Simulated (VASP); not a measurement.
# CeO2: energy above the fitted minimum against volume, fitted and tested on a withheld row

System: CeO2, 1 Ce and 2 O in the cell, space group Fm-3m. From the study “CeO2 with PBE + U: from relaxation to properties”.

Method: Birch-Murnaghan fit, PBE, DFT+U (Ce f 5 eV); plane waves and PAW (VASP 6.6.1). Semilocal functionals usually underestimate gaps. No search among competing phases was made, and a listed structure need not be the one stable at ambient conditions. All values are for a static lattice at zero temperature.

The table, with one value held back:

```
volume (Å³/atom)  energy above the fitted minimum (eV/atom)
          13.031                                    0.03406
          13.309                                    0.01509
          13.586                                    0.00407
          13.863                                    0.00002
           14.14                                    0.00240
          14.418                                          ?
          14.695                                    0.02364
```

Q: What energy above the fitted minimum should the row at volume = 14.418 Å³/atom hold? Fit a suitable law to the other rows.

**Law.** Energy against volume follows the Birch–Murnaghan form, which is a polynomial in the Eulerian strain: third order, a cubic in t = (V/13.863)^(−2/3) − 1. In symbols, E = c0 + c1 t + c2 t² + c3 t³, with energy above the fitted minimum in eV/atom.

**Fit.** Least squares on 6 rows gives c0 = 4.9285e-5, c1 = 0.0541219, c2 = 17.7673 and c3 = 2.7201.

```
volume (Å³/atom)          t  computed       fit  computed − fit
          13.031   0.042125   0.03406  0.034060        0.000000
          13.309   0.027562   0.01509  0.015095       -0.000005
          13.586   0.013547   0.00407  0.004050        0.000020
          13.863          0   0.00002  0.000049       -0.000029
           14.14  -0.013103   0.00240  0.002384        0.000016
          14.695  -0.038111   0.02364  0.023642       -0.000002
```

The slope vanishes at t = -0.001524, so the minimum lies at V = 13.863 × (1 + t)^(−3/2) = 13.89 Å³/atom. There B = V d²E/dV² = (4/9)(1 + t)² (d²E/dt²) / V = 181 GPa.

**Prediction.** At volume = 14.418 Å³/atom, t = -0.02583, so the law predicts 0.010458 eV/atom. The computed value is 0.01046 eV/atom, within one unit of its last digit of the prediction. The row lies between fitted rows, so this is an interpolation. The miss is of the size of the rounding of the printed values.

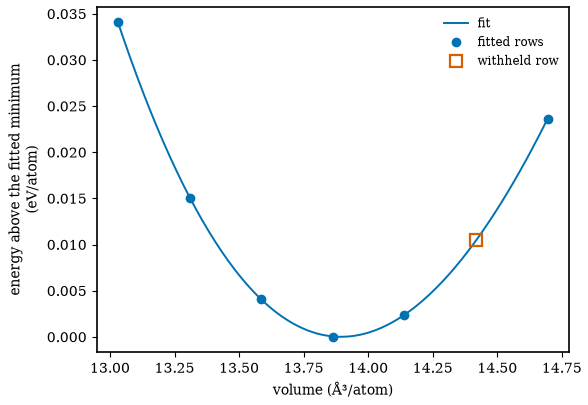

The rows, the fitted law and the withheld row.

Wall times in the study that this comes from, which may hold more runs than are used here (VASP, PBE+U, spin-polarised, CeO2, cutoff 520 eV), all on 8 MPI ranks of Intel Xeon 6975P-C (Granite Rapids), shared host:

| run | atoms | k-mesh | runs | wall time |
| --- | --- | --- | --- | --- |
| SCF | 3 | 7×7×7 | 1 | 17 s |
| SCF | 6 | 7×7×7 | 1 | 56 s |
| SCF | 6 | 6×6×4 | 1 | 28 s |
| cell relaxation | 3 | 6×6×6 | 2 | 13 to 35 s each |
| SCF | 3 | 6×6×6 | 8 | 9.8 to 27 s each |
| SCF and bands | 3 | 6×6×6 | 1 | 27 s |
| SCF and DOS | 3 | 9×9×9 | 1 | 22 s |
| finite displacements | 3 | 6×6×6 | 1 | 66 s |

[Lines on the potential files, build, host, timing and source positions are cut from VASP's logs without a mark.]

[Logs are printed without paths, hosts, clocks, repeated set-up lines and the standing remarks that a program may print on its own settings, such as how far it seeks lower states.]

[Hosts, paths, dates, database ids (printed as entryN), source tags and the programs' standing remarks are cut or masked in the printed files.]

[A measured line is paired with the nearest computed mode of its activity, which favours agreement.]

[In band tables of VASP the shares of atoms and orbitals are scaled to a sum of 1 inside the atoms' spheres.]
